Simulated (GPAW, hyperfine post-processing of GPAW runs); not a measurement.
# CsK2CoO2: isotropic lines and sites in a paramagnetic 17O spectrum

Calculated values: DFT, revPBE+U, plane-wave PAW, GPAW setups, collinear spin, scalar-relativistic (GPAW), contact and point-dipole shifts scaled to 320 K with Θ = 0 K (a pure Curie law); spin-only moments, above the ordering temperature.

```
Cs Co K O
1.0
    10.52342    0.00000    0.00000
     0.00168    5.26188    0.00000
     2.62597    2.62981    4.89206
Cs Co K O
2 2 4 4
Cartesian
  0.0000 0.0000 0.0000
  5.2617 0.0000 0.0000
  2.6317 2.6309 0.0000
  7.8934 2.6309 0.0000
  5.2593 2.6308 2.4456
  10.5210 2.6308 2.4456
  2.6300 5.2609 2.4464
  7.8917 5.2609 2.4464
  5.2596 5.2614 3.0965
  10.5213 5.2614 3.0965
  2.6298 2.6303 1.7955
  7.8915 2.6303 1.7955
```

17O MAS at 4.7 T (27.1 MHz), 40 kHz, 320 K; contact and dipolar shift alone, no orbital or quadrupolar part; lines under 1.5 % of the strongest are left out. Lines of the NMR spectrum (strongest = 100):

```csv
position (ppm),intensity
-2936.8,12
-1462.9,100
11.0,8.5
1484.9,2.5
```

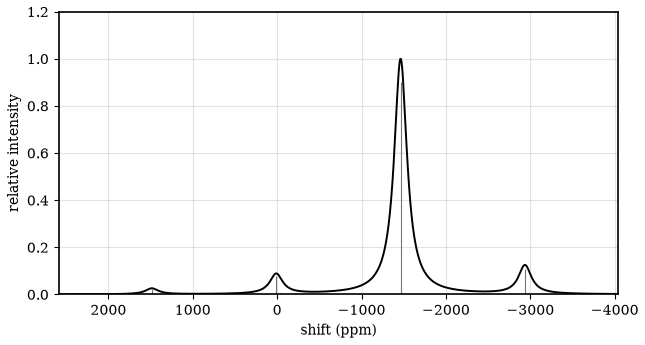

The NMR spectrum, broadened with Lorentzians of width 184 ppm; bars mark the lines.

**Question.** Which lines are isotropic ones rather than spinning sidebands, and which O atoms give them?

Sidebands are spaced by 1474 ppm (the spinning rate over the resonance of 27.1 MHz). An isotropic line need not be the tallest: it is the area-weighted centre of its own family of sidebands, and the one that stays put when the rate is changed. Isotropic shifts: -1463 ppm for atom 9 and the 3 atoms equivalent to it (bonded to 1 Co at 1.80 Å), reduced anisotropy 1773 ppm.

Measured cost: 2.8 min on 4 MPI ranks of Arm Neoverse V1, shared host (GPAW, SCF, revPBE+U, spin-polarised, CsK2CoO2, 12 atoms, k-mesh 2×4×4, cutoff 500 eV).

[Logs are printed without paths, hosts, clocks, repeated set-up lines and the standing remarks that a program may print on its own settings, such as how far it seeks lower states.]

[Hosts, paths, dates, database ids (printed as entryN), source tags and the programs' standing remarks are cut or masked in the printed files.]
